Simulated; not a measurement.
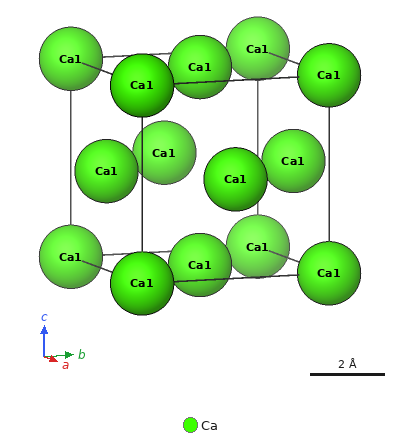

Fig. 1: The structure as given in the input (spheres-only view of the cell 4 times as large as that of the calculation, set on its symmetry axes, seen slightly off an axis; atoms are numbered from 1 in the order of the input).

**Ca: elastic-constant calculation**

The run: elastic-constant calculation of Ca (Fm-3m, 1 atom in the cell). Method and program: DFT, PBEsol, plane waves, PAW, no spin polarisation.

The structure derives from an entry of the Crystallography Open Database. Figures and captions count atoms from 1; the log counts them from 0 in places.

### Input
```yaml
crystal:
  lattice:
    - [0.0, 2.72779473399, 2.72779473399]
    - [2.72779473399, 0.0, 2.72779473399]
    - [2.72779473399, 2.72779473399, 0.0]
  atoms:
    - { symbol: Ca, position: [0.0, 0.0, 0.0] }
kpoints:
  mp_grid: { grid: [18, 18, 18] }
scf:
  occupations: { method: fermi_dirac, width: 0.08 }
hamiltonian:
  xc: pbesol
  pseudopotentials: { kind: paw }
elastic:
  mode: relaxed_ion
  stencil: two_point
  amplitude: 0.008
basis:
  ecutwfc: "44.1 Ry"
```

Run on 1 thread of AMD EPYC (Zen 3), 64 GiB of memory available, shared host.

Launch command:
```bash
dft run input.yaml --threads 1 --pin off --max-ram 2048MiB --backend cpu --events-out ev --progress --plain --runs-dir out
```

### The program's output
```
Engine: dft, x86_64-unknown-linux-gnu
Pseudopotentials: kind: paw
Pseudopotential: Ca, paw, valence charge 10, recommended cutoff 420 eV (normal), Ca.paw
Functional definition: PBEsol
  exchange = pbesol_x
  correlation = pbesol_c
Crystal: 1 atoms, lattice volume = 40.594 Å³
Basis set: ecut = 600.0110667240353 eV, 1363 PW (Γ), exchange–correlation on 64×64×64 points (8 copies of the dense FFT grid, shifted against one another)
Bands: 9, of which v1, the nominal top of the filled ones, is band 5 counted from 1 (4 counted from 0)
Symmetry: 48 space group operations
Space group: Fm-3m (ITA 225), of the structure as read, at distance tolerance 3.4e-5 Å
k-points: 195 of 5832
Non-local potential: Ca, projectors of the file, l = 0: 3, l = 1: 2, l = 2: 2
PAW form: soft (Blöchl's): semilocal exchange-correlation on the pseudo side does not see the compensation charge
PAW frozen core: Ca, regenerated for the run's functional, and the local potential with it (the file was generated under x = pbe(κ = 0.804, μ = 0.2195149727645171), c = pbe(β = 0.06672455060314922))
PAW one-centre angular grid: Ca, 110 points (default); XC on 64 Gauss nodes
Initial density: superposition of atomic densities (neutral atoms: chi_scale 0, normalization atom), corrected by the library's trained network
Initial wavefunctions: pseudopotential atomic-orbital guess
Functional: x = pbesol(κ = 0.804, μ = 0.12345679012345678), c = pbesol(β = 0.046)
SCF iter   1: F=—  HF=-1793.746892 eV  |F-HF|=—  |Δ(HF+E_count)|=         —  Δρ=2.05e-3  dr2=1.53e-3  ethr=1.77e-3  ⟨swp⟩=5.9  Hψ=14348  notcnv=0
preconditioner: auto → none  [metal: Δε(μ)=0.008 eV  Ē_g=3.637 eV  σ=0.080 eV  W_gap=0.03  n_scr=8 (ndim 8)  ℏωp=8.2 eV  f_vac=0.000  D(μ)=1.30/eV (n_scr^D=14)  sad-step TF]
SCF iter   2: F=—  HF=-1793.746371 eV  |F-HF|=—  |Δ(HF+E_count)|=   5.21e-4  Δρ=9.49e-4  dr2=3.38e-4  ethr=1.53e-5  ⟨swp⟩=2.2  Hψ=4174  notcnv=0
SCF iter   3: F=—  HF=-1793.746268 eV  |F-HF|=—  |Δ(HF+E_count)|=   1.03e-4  Δρ=1.35e-4  dr2=4.22e-6  ethr=3.38e-6  ⟨swp⟩=2.3  Hψ=2828  notcnv=0
SCF iter   4: F=—  HF=-1793.746268 eV  |F-HF|=—  |Δ(HF+E_count)|=   2.09e-7  Δρ=1.95e-5  dr2=1.99e-7  ethr=4.22e-8  ⟨swp⟩=2.3  Hψ=2477  notcnv=0
SCF iter   5: F=—  HF=-1793.746270 eV  |F-HF|=—  |Δ(HF+E_count)|=   2.17e-6  Δρ=3.32e-6  dr2=3.88e-9  ethr=1.99e-9  ⟨swp⟩=2.5  Hψ=2839  notcnv=0
SCF iter   6: F=—  HF=-1793.746270 eV  |F-HF|=—  |Δ(HF+E_count)|=  4.50e-11  Δρ=1.31e-7  dr2=5.76e-12  ethr=3.88e-11  ⟨swp⟩=2.6  Hψ=2799  notcnv=0
SCF iter   7: F=-1793.746270 eV  HF=-1793.746270 eV  |F-HF|=9.09e-13  |Δ(HF+E_count)|=  9.09e-13  Δρ=1.20e-8  dr2=5.30e-14  ethr=1.00e-12  ⟨swp⟩=3.0  Hψ=6755  notcnv=0
SCF 1 converged in 7 iterations: F = -1793.746270 eV  dr2 = 5.30e-14
  greatest PAW one-centre occupation: 0.996 electrons in one spin orbital (limit 2), on the Ca atom at site 0 (counted from 0), in its partial waves of l = 0
Crystal: 1 atoms, lattice volume = 40.270 Å³
Symmetry: 16 space group operations
k-points: 480 of 5832
Initial density: handed on by an earlier stage of this run
Initial wavefunctions: those handed on with the density
iter 1 solved again at ethr=8.68e-8 eV; its pass at ethr=3.10e-3 eV (dr2=8.68e-6 eV) is discarded
SCF iter   1: F=—  HF=-1793.746077 eV  |F-HF|=—  |Δ(HF+E_count)|=         —  Δρ=1.47e-4  dr2=9.22e-6  ethr=8.68e-8  ⟨swp⟩=3.0  Hψ=38659  notcnv=0
preconditioner: auto → none  [metal: Δε(μ)=0.004 eV  Ē_g=3.623 eV  σ=0.080 eV  W_gap=0.01  n_scr=8 (ndim 8)  ℏωp=8.3 eV  f_vac=0.000  D(μ)=1.30/eV (n_scr^D=14)]
SCF iter   2: F=—  HF=-1793.746078 eV  |F-HF|=—  |Δ(HF+E_count)|=   1.48e-6  Δρ=7.87e-5  dr2=2.26e-6  ethr=8.68e-8  ⟨swp⟩=1.2  Hψ=4480  notcnv=0
SCF iter   3: F=—  HF=-1793.746079 eV  |F-HF|=—  |Δ(HF+E_count)|=   7.33e-7  Δρ=1.19e-5  dr2=4.80e-8  ethr=2.26e-8  ⟨swp⟩=1.6  Hψ=5913  notcnv=0
SCF iter   4: F=—  HF=-1793.746081 eV  |F-HF|=—  |Δ(HF+E_count)|=   2.43e-6  Δρ=1.93e-6  dr2=4.34e-10  ethr=4.80e-10  ⟨swp⟩=2.1  Hψ=6659  notcnv=0
SCF iter   5: F=—  HF=-1793.746081 eV  |F-HF|=—  |Δ(HF+E_count)|=  1.91e-10  Δρ=6.35e-8  dr2=1.17e-12  ethr=4.34e-12  ⟨swp⟩=2.8  Hψ=7131  notcnv=0
SCF iter   6: F=-1793.746081 eV  HF=-1793.746081 eV  |F-HF|=4.55e-13  |Δ(HF+E_count)|=    0.00e0  Δρ=8.25e-9  dr2=9.67e-15  ethr=1.00e-12  ⟨swp⟩=4.6  Hψ=14054  notcnv=0
SCF 2 converged in 6 iterations: F = -1793.746081 eV  dr2 = 9.67e-15
Crystal: 1 atoms, lattice volume = 40.919 Å³
Basis set: ecut = 600.0110667240353 eV, 1379 PW (Γ), exchange–correlation on 64×64×64 points (8 copies of the dense FFT grid, shifted against one another)
iter 1 solved again at ethr=3.33e-11 eV; its pass at ethr=3.10e-3 eV (dr2=3.33e-9 eV) is discarded
SCF iter   1: F=—  HF=-1793.746086 eV  |F-HF|=—  |Δ(HF+E_count)|=         —  Δρ=4.77e-6  dr2=3.28e-9  ethr=3.33e-11  ⟨swp⟩=3.4  Hψ=37855  notcnv=0
preconditioner: auto → none  [metal: Δε(μ)=0.003 eV  Ē_g=3.593 eV  σ=0.080 eV  W_gap=0.01  n_scr=8 (ndim 8)  ℏωp=8.2 eV  f_vac=0.000  D(μ)=1.31/eV (n_scr^D=14)]
SCF iter   2: F=—  HF=-1793.746086 eV  |F-HF|=—  |Δ(HF+E_count)|=   9.23e-8  Δρ=2.47e-6  dr2=8.99e-10  ethr=3.28e-11  ⟨swp⟩=1.1  Hψ=4459  notcnv=0
SCF iter   3: F=—  HF=-1793.746086 eV  |F-HF|=—  |Δ(HF+E_count)|=   4.71e-9  Δρ=1.55e-7  dr2=8.74e-12  ethr=8.99e-12  ⟨swp⟩=2.3  Hψ=6086  notcnv=0
SCF iter   4: F=-1793.746086 eV  HF=-1793.746086 eV  |F-HF|=1.36e-12  |Δ(HF+E_count)|=  4.55e-12  Δρ=2.85e-8  dr2=8.19e-14  ethr=1.00e-12  ⟨swp⟩=3.0  Hψ=16911  notcnv=0
SCF 3 converged in 4 iterations: F = -1793.746086 eV  dr2 = 8.19e-14
Symmetry: 8 space group operations
k-points: 865 of 5832
iter 1 solved again at ethr=4.40e-7 eV; its pass at ethr=3.10e-3 eV (dr2=4.40e-5 eV) is discarded
SCF iter   1: F=—  HF=-1793.746139 eV  |F-HF|=—  |Δ(HF+E_count)|=         —  Δρ=1.11e-4  dr2=4.26e-6  ethr=4.40e-7  ⟨swp⟩=3.4  Hψ=68476  notcnv=0
preconditioner: auto → none  [metal: Δε(μ)=0.001 eV  Ē_g=3.610 eV  σ=0.080 eV  W_gap=0.00  n_scr=8 (ndim 8)  ℏωp=8.2 eV  f_vac=0.000  D(μ)=1.30/eV (n_scr^D=14)]
SCF iter   2: F=—  HF=-1793.746140 eV  |F-HF|=—  |Δ(HF+E_count)|=   1.05e-6  Δρ=5.73e-5  dr2=1.04e-6  ethr=4.26e-8  ⟨swp⟩=1.0  Hψ=7801  notcnv=0
SCF iter   3: F=—  HF=-1793.746144 eV  |F-HF|=—  |Δ(HF+E_count)|=   3.48e-6  Δρ=2.49e-6  dr2=1.00e-9  ethr=1.04e-8  ⟨swp⟩=1.9  Hψ=10819  notcnv=0
SCF iter   4: F=—  HF=-1793.746144 eV  |F-HF|=—  |Δ(HF+E_count)|=   1.14e-9  Δρ=1.24e-7  dr2=4.30e-12  ethr=1.00e-11  ⟨swp⟩=2.8  Hψ=12462  notcnv=0
SCF iter   5: F=—  HF=-1793.746144 eV  |F-HF|=—  |Δ(HF+E_count)|=  4.55e-13  Δρ=4.18e-8  dr2=5.54e-13  ethr=1.00e-12  ⟨swp⟩=5.0  Hψ=28542  notcnv=0
SCF iter   6: F=-1793.746144 eV  HF=-1793.746144 eV  |F-HF|=6.82e-13  |Δ(HF+E_count)|=    0.00e0  Δρ=8.98e-9  dr2=6.44e-15  ethr=1.00e-12  ⟨swp⟩=4.0  Hψ=23809  notcnv=0
SCF 4 converged in 6 iterations: F = -1793.746144 eV  dr2 = 6.44e-15
iter 1 solved again at ethr=8.97e-11 eV; its pass at ethr=3.10e-3 eV (dr2=8.97e-9 eV) is discarded
SCF iter   1: F=—  HF=-1793.746144 eV  |F-HF|=—  |Δ(HF+E_count)|=         —  Δρ=4.02e-6  dr2=9.18e-9  ethr=8.97e-11  ⟨swp⟩=2.1  Hψ=64020  notcnv=0
SCF iter   2: F=—  HF=-1793.746144 eV  |F-HF|=—  |Δ(HF+E_count)|=   8.76e-8  Δρ=1.95e-6  dr2=1.75e-9  ethr=8.97e-11  ⟨swp⟩=1.4  Hψ=8154  notcnv=0
SCF iter   3: F=—  HF=-1793.746144 eV  |F-HF|=—  |Δ(HF+E_count)|=   1.87e-9  Δρ=3.93e-7  dr2=4.76e-11  ethr=1.75e-11  ⟨swp⟩=1.2  Hψ=7965  notcnv=0
SCF iter   4: F=—  HF=-1793.746144 eV  |F-HF|=—  |Δ(HF+E_count)|=  3.66e-11  Δρ=5.82e-8  dr2=4.37e-13  ethr=4.76e-13 (applied; sched 1.00e-12)  ⟨swp⟩=2.0  Hψ=12217  notcnv=0
SCF iter   5: F=-1793.746144 eV  HF=-1793.746144 eV  |F-HF|=2.27e-13  |Δ(HF+E_count)|=  2.27e-13  Δρ=6.99e-9  dr2=1.12e-14  ethr=1.00e-12  ⟨swp⟩=4.0  Hψ=23790  notcnv=0
SCF 5 converged in 5 iterations: F = -1793.746144 eV  dr2 = 1.12e-14
SCF converged after 7 iterations
Free energy (F): -1793.746270 eV
Harris-Foulkes:  -1793.746270 eV  (|F-HF|=9.09e-13)
Internal energy: -1793.719727 eV  (E = F + TS)
E sigma→0 (E₀):  -1793.732998 eV
Entropy (-TS):   -0.026543 eV (-26.543 meV/atom)
Fermi energy:    5.145588 eV
--- Per-component energies (eV) ---
  E_band       = -171.600340
  E_kinetic    = 275.540657
  E_local      = -837.227868  (includes V_loc(G=0)·N_el)
  E_nonlocal   = 64.728232
  E_hartree    = 279.224994
  E_xc         = -134.307993
  E_vxc        = -168.279751  (∫ρ·V_xc dr)
  E_paw        = -836.725460  (= ΣΔE_a)
  E_vpaw       = -64.811589  (= ΣTr[D̂ρ^β])
  E_aug_tail   = -0.000002  (compensation charges beyond the density's cutoff)
  E_ewald      = -605.071082
  E_core_change = 0.118794  (= ΣΔE_core)
  E_smearing   = -0.026543  (= −TS)
  E_closure    = 0.000000  (closes the sum)
  Σ components = -1793.746270   (vs F -1793.746270, Δ=0.00e0)
--- Forces (eV/Å), atoms counted from 1 ---
  atom   1  Ca     0.00000000     0.00000000    -0.00000000
  max |Σ_I F_I| component: 2.88e-32 eV/Å
--- Stress (GPa, compression-positive) ---
        0.000842      -0.000000       0.000000
       -0.000000       0.000842      -0.000000
        0.000000       0.000000       0.000842
  P = ⅓ Tr σ = 0.0008 GPa (0.008 kbar)
--- Band table (eV; the first three rows and the last of 195) ---
  k-point 0: bands = ["-36.6124", "-17.6008", "-17.6008", "-17.6008", "1.0459", "7.5254", "7.5254", "7.5254", "8.6537"]
  k-point 1: bands = ["-36.6119", "-17.6057", "-17.6014", "-17.6014", "1.1006", "7.4647", "7.5473", "7.5473", "8.6339"]
  k-point 2: bands = ["-36.6104", "-17.6200", "-17.6034", "-17.6034", "1.2630", "7.2947", "7.6039", "7.6039", "8.5881"]
  k-point 194: bands = ["-36.5902", "-17.7147", "-17.6985", "-17.6612", "5.2950", "5.8141", "5.8933", "7.8410", "9.5717"]
--- Elastic constants: 2 strain directions × 2 members + reference (group order 48) ---
  dense FFT box of the reference and of every strained cell: 32×32×32
  strains applied: 11, 23; error gains: componentwise 1.00 (the most a stress slope's error grows in a printed constant), spectral 1.73 (1 for all six strains in a standard setting)
  C = ∂σ_k/∂η_j (tension-positive GPa; Voigt order 11 22 33 23 13 12):
        23.019     15.584     15.584     -0.000     -0.000      0.000
        15.584     23.019     15.584      0.000     -0.000     -0.000
        15.584     15.584     23.019     -0.000      0.000      0.000
        -0.000      0.000      0.000     15.595      0.000      0.000
         0.000     -0.000     -0.000      0.000     15.595      0.000
        -0.000      0.000      0.000      0.000     -0.000     15.595
  reference stress σ⁰ (GPa):     -0.001     -0.001     -0.001      0.000     -0.000      0.000
  C* (energy form; C + prestress term) asymmetry max|C*_kj − C*_jk| = 1.243e-14 GPa — a small one proves nothing (zero by symmetry where the batch's group is 432, −43m or m−3m); a large one is finite-difference/SCF noise where every solve meets its electron count
  moduli (Voigt/Reuss/Hill, GPa): K = 18.06/18.06/18.06   G = 10.84/6.85/8.84   E = 22.81   ν = 0.290
  mechanically stable: yes (min eigenvalue of sym C = 7.43 GPa)
  strain η (Voigt 11):  stress-route row diagonal C_11 = 23.02 GPa, energy-path curvature d²(F+E_count+ΔE)/dδ²/Ω₀ = 23.02 GPa
         δ    σ_11 (GPa)             F (eV)   n_scf  n_hpsi   n_pw
    -8.000e-3      -0.1858       -1793.7460812       6   83292   1371   relax 0 steps, max|allowed force component| 0.00e0 eV/Å
     8.000e-3       0.1825       -1793.7460858       4   71755   1384   relax 0 steps, max|allowed force component| 0.00e0 eV/Å
  strain η (Voigt 23):  stress-route row diagonal C_44 = 15.59 GPa, energy-path curvature d²(F+E_count+ΔE)/dδ²/Ω₀ = 15.59 GPa
         δ    σ_23 (GPa)             F (eV)   n_scf  n_hpsi   n_pw
    -8.000e-3      -0.1248       -1793.7461437       6  163597   1379   relax 0 steps, max|allowed force component| 0.00e0 eV/Å
     8.000e-3       0.1248       -1793.7461437       5  127790   1379   relax 0 steps, max|allowed force component| 0.00e0 eV/Å
```

### File elastic.tsv
```
# convention: tension-positive GPa; Voigt order 11 22 33 23 13 12; engineering shear strains; stresses and constants hold the Pulay correction, whose part of sigma0, of c and of each member's stress the lines and columns named pulay_correction_..._gpa give (of
# sigma0_gpa = -8.4176600865e-4 -8.4176600865e-4 -8.4176600865e-4 4.6322223661e-17 -2.3161111831e-17 5.7902779576e-17
# pulay_correction_sigma0_gpa = -1.0904629157e-4 -1.0904629157e-4 -1.0904629157e-4 -1.1044078746e-22 -2.2088157492e-23 -0.0000000000e0
# c_energy_asymmetry_gpa = 1.2434497876e-14
# group_order = 48
# error_gain_componentwise = 1.0000000000e0	error_gain_spectral = 1.7320508076e0
# k_voigt_gpa = 1.8062496423e1	k_reuss_gpa = 1.8062496423e1	k_hill_gpa = 1.8062496423e1
# g_voigt_gpa = 1.0843649256e1	g_reuss_gpa = 6.8454279380e0	g_hill_gpa = 8.8445385971e0
# youngs_gpa = 2.2810467466e1	poisson = 2.8952274987e-1
# min_eigenvalue_gpa = 7.4343846464e0	stable = true
# k	c_k1_gpa	c_k2_gpa	c_k3_gpa	c_k4_gpa	c_k5_gpa	c_k6_gpa	c_energy_k1_gpa	c_energy_k2_gpa	c_energy_k3_gpa	c_energy_k4_gpa	c_energy_k5_gpa	c_energy_k6_gpa	pulay_correction_c_k1_gpa	pulay_correction_c_k2_gpa	pulay_correction_c_k3_gpa	pulay_correction_c_k4_gpa	pu
```

### Key numbers

| quantity | value |
| --- | --- |
| outcome | converged |
| space group (tolerance 0.01 Å) | Fm-3m (225) |
| electrons treated | 10 |
| free energy | −1793.7463 eV |
| Fermi energy | 5.146 eV |
| pressure | 0.00 GPa |
| largest force (length of the vector) | under 0.001 eV/Å |
| wall time | 1.8 min |
| peak memory | 0.86 GiB |

Settings chosen away from the usual ones: basis.ecutwfc = "44.1 Ry".
